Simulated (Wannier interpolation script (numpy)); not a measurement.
# Ag: spin Hall effect against filling

Ag (space group Im3̄m, No. 229), a = 3.311 Å. The sum runs over 132 × 132 × 132 k-points of a Wannier model, built from a PBE run with spin–orbit coupling in the unnamed code on 6 × 6 × 6 points, with Fermi occupations at 300 K. σ^z_xy is the flow along x of spin along z, driven by a field along y. Values are in (ħ/e) S/cm and double in the other common unit, ħ/2e. In this cubic crystal one number holds for every such set of perpendicular axes, up to the sign.

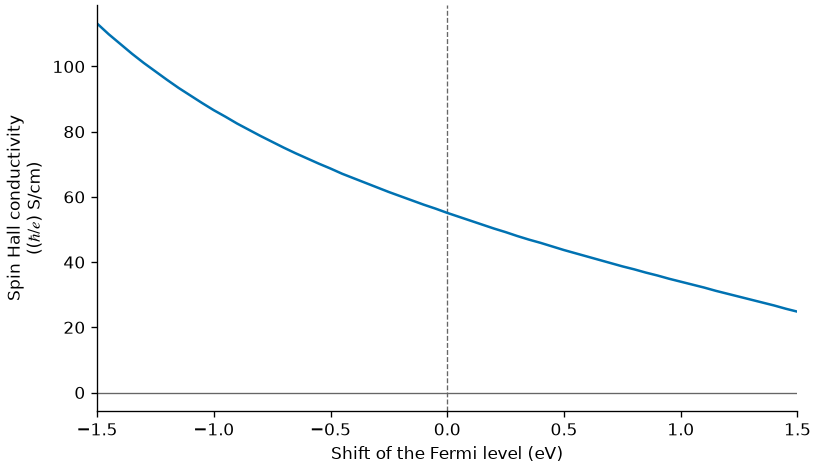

At the Fermi level the spin Hall conductivity is 55 (ħ/e) S/cm. Moving the Fermi level by 0.1 eV either way leaves it at 53 to 58 (ħ/e) S/cm. Over the range shown the sign stays the same. The curve lies farthest from zero at −1.50 eV, the edge of the range, with 113 (ħ/e) S/cm. Quantum ESPRESSO, with its own potentials, gives 53 (ħ/e) S/cm for the same cell. Moving along the axis means filling or emptying the same bands, so it only hints at what an alloy would do. What impurities add to the effect isn't part of this sum. This is not the usual form of Ag, which has the space group Fm3̄m.

Values given without a source come from calculations.

The run (Wannier interpolation script, sums over meshes up to 132×132×132, PBE, spin-orbit, Ag, 1 atom, k-mesh 6×6×6, cutoff 890 eV) took 64 s on 2 threads of Arm Neoverse V1, shared host. The earlier runs whose files it reads are not counted.
